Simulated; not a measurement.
## TiAl2O5 (Cmcm): the host for defect calculations

Aim: the runs on the perfect crystal TiAl2O5 (Cmcm) that a defect calculation needs first.

Program: an electronic-structure code. Level of theory: plane-wave PAW DFT, LDA; single point of the host's primitive cell on a dense mesh, in the first sound run; inputs show where later runs differ. Results are calculated unless marked as measured.

## (1) The starting structure

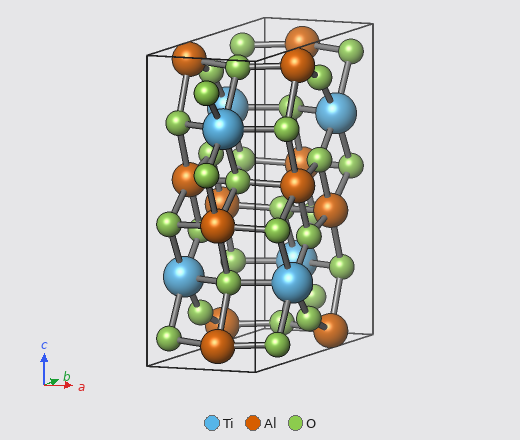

The starting structure, seen slightly off an axis (titanium blue, aluminium orange, oxygen green). This picture shows the conventional cell, with its axes. Some periodic images of atoms are drawn too.

## (2) Primitive cell on a dense mesh

A dense mesh gives the host's converged energy, against which the supercell's sampling is tested.

The input, dense/input.yaml:

```yaml
crystal:
  lattice:
    - [1.7869535181, -4.6350072688, 0.0]
    - [1.7869535181, 4.6350072688, 0.0]
    - [0.0, 0.0, 9.5420263533]
  atoms:
    - { symbol: Ti, position: [0.3136406477, 0.6863593523, 0.25] }
    - { symbol: Ti, position: [0.6863593523, 0.3136406477, 0.75] }
    - { symbol: Al, position: [0.3595497833, 0.6404502167, 0.9435507099] }
    - { symbol: Al, position: [0.6404502167, 0.3595497833, 0.0564492901] }
    - { symbol: Al, position: [0.3595497833, 0.6404502167, 0.5564492901] }
    - { symbol: Al, position: [0.6404502167, 0.3595497833, 0.4435507099] }
    - { symbol: O, position: [0.1873630507, 0.8126369493, 0.0664479442] }
    - { symbol: O, position: [0.8126369493, 0.1873630507, 0.9335520558] }
    - { symbol: O, position: [0.8126369493, 0.1873630507, 0.5664479442] }
    - { symbol: O, position: [0.1873630507, 0.8126369493, 0.4335520558] }
    - { symbol: O, position: [0.4550208185, 0.5449791815, 0.1176761701] }
    - { symbol: O, position: [0.5449791815, 0.4550208185, 0.8823238299] }
    - { symbol: O, position: [0.7342883149, 0.2657116851, 0.25] }
    - { symbol: O, position: [0.2657116851, 0.7342883149, 0.75] }
    - { symbol: O, position: [0.4550208185, 0.5449791815, 0.3823238299] }
    - { symbol: O, position: [0.5449791815, 0.4550208185, 0.6176761701] }
basis:
  ecutwfc: 420
  xc_grid: 2
hamiltonian:
  xc: lda
kpoints:
  mp_grid: { grid: [8, 8, 3] }
scf:
  occupations: { method: fermi_dirac, width: 0.01 }
  max_iter: 80
```

On the command line:

```sh
$ dft run input.yaml --threads 4 --pin off --max-ram 7536MiB --backend cpu --events-out ev --progress --plain --runs-dir out
```

Numbers of over 12 decimals in the logs are rounded to 6 here.

The log of the run:

```text
Engine: dft, x86_64-unknown-linux-gnu
Pseudopotentials: kind: paw
Pseudopotential: Ti, paw, valence charge 12, recommended cutoff 420 eV (normal), Ti.paw
Pseudopotential: Al, paw, valence charge 3, recommended cutoff 420 eV (normal), Al.paw
Pseudopotential: O, paw, valence charge 6, recommended cutoff 420 eV (normal), O.paw
Functional definition: SPW92
  exchange = slater_x
  correlation = pw_c
Crystal: 16 atoms, lattice volume = 158.064 Å³
Basis set: ecut = 420 eV, 3057 PW (Γ), exchange–correlation on 72×72×128 points (8 copies of the dense FFT grid, shifted against one another)
Bands: 64, of which v1, the nominal top of the filled ones, is band 48 counted from 1 (47 counted from 0)
Symmetry: 8 space group operations
Space group: Cmcm (ITA 63), of the structure as read, at distance tolerance 5.4e-5 Å
k-points: 42 of 192
Non-local potential: Ti, projectors of the file, l = 0: 3, l = 1: 2, l = 2: 3, l = 3: 1
Non-local potential: Al, projectors of the file, l = 0: 2, l = 1: 2, l = 2: 1
Non-local potential: O, projectors of the file, l = 0: 2, l = 1: 2, l = 2: 1
PAW form: soft (Blöchl's): semilocal exchange-correlation on the pseudo side does not see the compensation charge
PAW frozen core: Ti, regenerated for the run's functional, and the local potential with it (the file was generated under x = pbe(κ = 0.804, μ = 0.219515), c = pbe(β = 0.066725))
PAW frozen core: Al, regenerated for the run's functional, and the local potential with it (the file was generated under x = pbe(κ = 0.804, μ = 0.219515), c = pbe(β = 0.066725))
PAW frozen core: O, regenerated for the run's functional, and the local potential with it (the file was generated under x = pbe(κ = 0.804, μ = 0.219515), c = pbe(β = 0.066725))
PAW one-centre angular grid: Ti, 590 points (default); XC on 64 Gauss nodes
PAW one-centre angular grid: Al, 110 points (default); XC on 64 Gauss nodes
PAW one-centre angular grid: O, 110 points (default); XC on 64 Gauss nodes
Initial density: superposition of atomic densities (neutral atoms: chi_scale 0, normalization atom), corrected by the library's trained network
Initial wavefunctions: pseudopotential atomic-orbital guess
Functional: x = slater, c = lda
SCF iter   1: F=—  HF=-12529.956168 eV  |F-HF|=—  |Δ(HF+E_count)|=         —  Δρ=1.86e-2  dr2=4.97e-1  ethr=1.77e-3  ⟨swp⟩=6.5  Hψ=11558  notcnv=0  defer=36
preconditioner: auto → Resta (q_TF=auto, 2.511 Å⁻¹)  ε∞=5.3  [insulator: Δε(μ)=2.769 eV  Ē_g=12.809 eV  σ=0.010 eV  W_gap=1.00  n_scr=40 (ndim 8)  ℏωp=26.4 eV  f_vac=0.051  D(μ)=0.00/eV (n_scr^D=0)  ε∞_Penn≈5.3]
SCF iter   2: F=—  HF=-12529.857231 eV  |F-HF|=—  |Δ(HF+E_count)|=   9.89e-2  Δρ=8.37e-3  dr2=1.00e-1  ethr=5.18e-4  ⟨swp⟩=2.0  Hψ=4491  notcnv=0  defer=456
SCF iter   3: F=—  HF=-12529.838839 eV  |F-HF|=—  |Δ(HF+E_count)|=   1.84e-2  Δρ=3.01e-3  dr2=1.04e-2  ethr=1.04e-4  ⟨swp⟩=2.5  Hψ=3628  notcnv=0  defer=78
automatic band count: iteration 3 solves 55 bands in place of 64: the levels show a gap, and the empty bands left out lie too high to hold charge; the band table lists the bands solved (type scf.n_extra_bands for more)
SCF iter   4: F=—  HF=-12529.836194 eV  |F-HF|=—  |Δ(HF+E_count)|=   2.65e-3  Δρ=1.05e-3  dr2=1.30e-3  ethr=1.08e-5  ⟨swp⟩=2.0  Hψ=3692  notcnv=0  defer=78
SCF iter   5: F=—  HF=-12529.835875 eV  |F-HF|=—  |Δ(HF+E_count)|=   3.19e-4  Δρ=3.54e-4  dr2=1.55e-4  ethr=1.35e-6  ⟨swp⟩=2.1  Hψ=3676  notcnv=0  defer=78
SCF iter   6: F=—  HF=-12529.836035 eV  |F-HF|=—  |Δ(HF+E_count)|=   1.60e-4  Δρ=9.20e-5  dr2=1.05e-5  ethr=1.62e-7  ⟨swp⟩=2.1  Hψ=3611  notcnv=0  defer=78
SCF iter   7: F=—  HF=-12529.836036 eV  |F-HF|=—  |Δ(HF+E_count)|=   1.21e-6  Δρ=3.71e-5  dr2=1.88e-6  ethr=1.10e-8  ⟨swp⟩=2.1  Hψ=3459  notcnv=0  defer=78
SCF iter   8: F=—  HF=-12529.836036 eV  |F-HF|=—  |Δ(HF+E_count)|=   2.80e-7  Δρ=1.22e-5  dr2=2.54e-7  ethr=1.95e-9  ⟨swp⟩=2.0  Hψ=3838  notcnv=0  defer=78
SCF iter   9: F=-12529.836036 eV  HF=-12529.836036 eV  |F-HF|=2.42e-8  |Δ(HF+E_count)|=   4.98e-9  Δρ=4.66e-6  dr2=4.39e-8  ethr=1.65e-10  ⟨swp⟩=2.7  Hψ=4561  notcnv=0
SCF 1 converged in 9 iterations: F = -12529.836036 eV  dr2 = 4.39e-8
  greatest PAW one-centre occupation: 0.999 electrons in one spin orbital (limit 2), on the Ti atom at site 1 (counted from 0), in its partial waves of l = 0
SCF converged after 9 iterations
Free energy (F): -12529.836036 eV
Harris-Foulkes:  -12529.836036 eV  (|F-HF|=2.42e-8)
Internal energy: -12529.836036 eV  (E = F + TS)
E sigma→0 (E₀):  -12529.836036 eV
Fermi energy:    8.455820 eV
--- Per-component energies (eV) ---
  E_band       = -452.054130
  E_kinetic    = 2425.909316
  E_local      = -6095.646311  (includes V_loc(G=0)·N_el)
  E_nonlocal   = 552.280098
  E_hartree    = 2351.589740
  E_xc         = -1089.951774
  E_vxc        = -1311.544482  (∫ρ·V_xc dr)
  E_paw        = -5243.403407  (= ΣΔE_a)
  E_vpaw       = -726.267418  (= ΣTr[D̂ρ^β])
  E_aug_tail   = 0.025561  (compensation charges beyond the density's cutoff)
  E_ewald      = -5432.483241
  E_core_change = 1.843982  (= ΣΔE_core)
  E_smearing   = -0.000000  (= −TS)
  E_closure    = -0.000000  (closes the sum)
  Σ components = -12529.836036   (vs F -12529.836036, Δ=0.00e0)
```

Wall time 3.4 s (4 threads of Intel Xeon Platinum 8488C (Sapphire Rapids), shared host); peak memory 0.76 GiB.

In the SCF lines HF is the Harris–Foulkes energy and dr2 the Hartree energy of the density residual, in eV; the loop may stop once dr2 is under the threshold and the program's other checks hold. Hψ counts applications of the Hamiltonian.

## (3) Self-consistent run

This step: plane-wave PAW DFT, LDA; single point of the defect-free supercell, a test of its k-points.

System of this step: TiAl2O5 (Cmcm). The cell holds 128 atoms: 16 Ti, 32 Al and 80 O. Its edges and angles: a = 14.296 Å, b = 9.935 Å, c = 9.542 Å, α = 90.0°, β = 90.0°, γ = 111.1°.

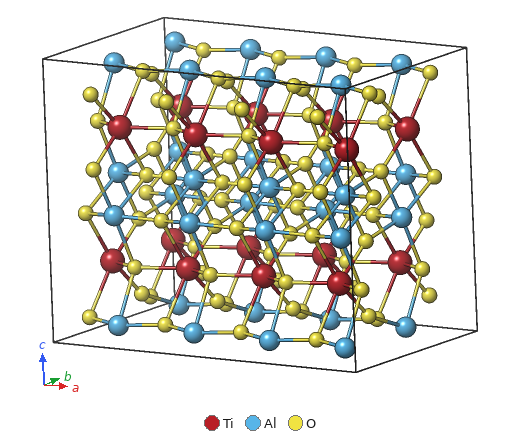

The cell of this step (titanium red, aluminium blue, oxygen yellow).

The input, pristine.sampling/input.yaml:

```yaml
crystal:
  lattice:
    - [-14.2956281446, 0.0, 0.0]
    - [3.5739070362, -9.2700145377, 0.0]
    - [0.0, 0.0, 9.5420263533]
  atoms:
    - { symbol: Ti, position: [0.0784101619, 0.3136406477, 0.25] }
    - { symbol: Ti, position: [0.1715898381, 0.1863593523, 0.75] }
    - { symbol: Al, position: [0.0898874458, 0.3595497834, 0.9435507099] }
    - { symbol: Al, position: [0.1601125542, 0.1404502166, 0.0564492901] }
    - { symbol: Al, position: [0.0898874458, 0.3595497834, 0.5564492901] }
    - { symbol: Al, position: [0.1601125542, 0.1404502166, 0.4435507099] }
    - { symbol: O, position: [0.0468407627, 0.1873630506, 0.0664479442] }
    - { symbol: O, position: [0.2031592373, 0.3126369494, 0.9335520558] }
    - { symbol: O, position: [0.2031592373, 0.3126369494, 0.5664479442] }
    - { symbol: O, position: [0.0468407627, 0.1873630506, 0.4335520558] }
    - { symbol: O, position: [0.1137552046, 0.4550208186, 0.1176761701] }
    - { symbol: O, position: [0.1362447954, 0.0449791814, 0.8823238299] }
    - { symbol: O, position: [0.1835720787, 0.234288315, 0.25] }
    - { symbol: O, position: [0.0664279213, 0.265711685, 0.75] }
    - { symbol: O, position: [0.1137552046, 0.4550208186, 0.3823238299] }
    - { symbol: O, position: [0.1362447954, 0.0449791814, 0.6176761701] }
    - { symbol: Ti, position: [0.0784101619, 0.8136406477, 0.25] }
    - { symbol: Ti, position: [0.1715898381, 0.6863593523, 0.75] }
    - { symbol: Al, position: [0.0898874458, 0.8595497834, 0.9435507099] }
    - { symbol: Al, position: [0.1601125542, 0.6404502166, 0.0564492901] }
    - { symbol: Al, position: [0.0898874458, 0.8595497834, 0.5564492901] }
    - { symbol: Al, position: [0.1601125542, 0.6404502166, 0.4435507099] }
    - { symbol: O, position: [0.0468407627, 0.6873630506, 0.0664479442] }
    - { symbol: O, position: [0.2031592373, 0.8126369494, 0.9335520558] }
    - { symbol: O, position: [0.2031592373, 0.8126369494, 0.5664479442] }
    - { symbol: O, position: [0.0468407627, 0.6873630506, 0.4335520558] }
    - { symbol: O, position: [0.1137552046, 0.9550208186, 0.1176761701] }
    - { symbol: O, position: [0.1362447954, 0.5449791814, 0.8823238299] }
    - { symbol: O, position: [0.1835720787, 0.734288315, 0.25] }
    - { symbol: O, position: [0.0664279213, 0.765711685, 0.75] }
[... 92 atom lines left out ...]
    - { symbol: O, position: [0.8637552046, 0.9550208186, 0.1176761701] }
    - { symbol: O, position: [0.8862447954, 0.5449791814, 0.8823238299] }
    - { symbol: O, position: [0.9335720787, 0.734288315, 0.25] }
    - { symbol: O, position: [0.8164279213, 0.765711685, 0.75] }
    - { symbol: O, position: [0.8637552046, 0.9550208186, 0.3823238299] }
    - { symbol: O, position: [0.8862447954, 0.5449791814, 0.6176761701] }
basis:
  ecutwfc: 420
  xc_grid: 2
hamiltonian:
  xc: lda
kpoints:
  mp_grid: { grid: [1, 1, 1] }
scf:
  occupations: { method: fermi_dirac, width: 0.01 }
  max_iter: 80
```

The log of the run:

```text
[...]
Crystal: 128 atoms, lattice volume = 1264.516 Å³
Basis set: ecut = 420 eV, 24705 PW (Γ), exchange–correlation on 192×144×128 points (8 copies of the dense FFT grid, shifted against one another)
Bands: 512, of which v1, the nominal top of the filled ones, is band 384 counted from 1 (383 counted from 0)
Symmetry: 32 space group operations
[...]
k-points: 1
[...]
SCF iter   1: F=—  HF=-100239.566521 eV  |F-HF|=—  |Δ(HF+E_count)|=         —  Δρ=1.85e-2  dr2=3.92e0  ethr=1.77e-3  ⟨swp⟩=6.0  Hψ=2154  notcnv=0  defer=16
[...]
SCF iter   9: F=-100238.614338 eV  HF=-100238.614338 eV  |F-HF|=2.03e-8  |Δ(HF+E_count)|=   1.04e-8  Δρ=2.97e-6  dr2=1.75e-7  ethr=1.30e-10  ⟨swp⟩=2.0  Hψ=833  notcnv=0
SCF 1 converged in 9 iterations: F = -100238.614338 eV  dr2 = 1.75e-7
[...]
SCF converged after 9 iterations
Free energy (F): -100238.614338 eV
[...]
Internal energy: -100238.614338 eV  (E = F + TS)
E sigma→0 (E₀):  -100238.614338 eV
Fermi energy:    8.456831 eV
[...]
```

The job ended after 8.5 s (4 threads; peak memory 1.9 GiB).

This step gave:

* energy over dense mesh: 5.78e-4 eV/atom

[end of part 1 of 3]

[Logs are printed without paths, hosts, clocks, repeated set-up lines and the standing remarks that a program may print on its own settings, such as how far it seeks lower states.]

[Hosts, paths, dates, database ids (printed as entryN), source tags and the programs' standing remarks are cut or masked in the printed files.]

[Runs of the host that timed out are not shown.]

[For some hosts the program warned that the k-mesh of the response run may be too coarse for force constants and the static dielectric constant; such warnings are not always shown.]
